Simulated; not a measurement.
# CdCr₂Se₄: how its magnetic order melts

CdCr₂Se₄ in the cubic space group Fd3̄m, with a = 10.740 Å. Exchange couplings were computed with PBEsol+U (a plane-wave cutoff of 420 eV and 6 × 6 × 6 k-points), with U = 3.5 eV on Cr d, in the ferromagnetic state. A classical Heisenberg model with these couplings (pairs out to 7.6 Å, 864 spins in a periodic cell) was then sampled by Monte Carlo. The order parameter is 1 when all spins follow the pattern of the state that the couplings come from.

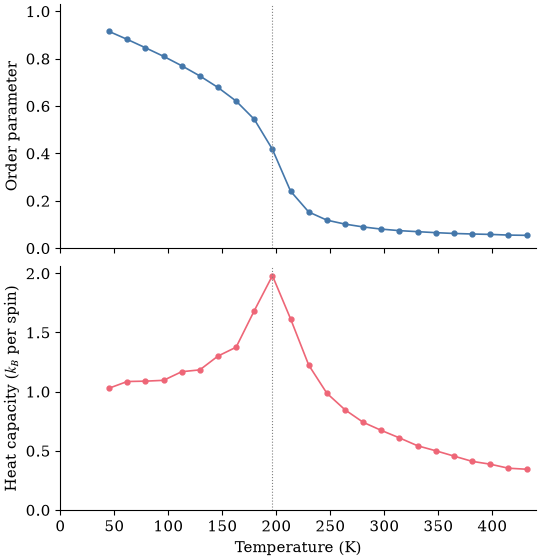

The heat capacity is highest at 196 K, and the order parameter falls through one half at 185 K. Mean-field theory with the same couplings gives 375 K, 91 % more: it leaves out fluctuations, and the small cell moves the peak down by a few per cent too. The measured Curie temperature is about 129 K (arXiv:0907.5087); the peak computed here lies 52 % above it.

Run time: 42 min on 4 threads of Arm Neoverse V2, shared host (SCF, exchange couplings and bands, from a saved state, PBEsol+U, spin-polarised, Cr2CdSe4, 14 atoms, k-mesh 6×6×6, cutoff 420 eV). The earlier runs whose files it reads are not counted.
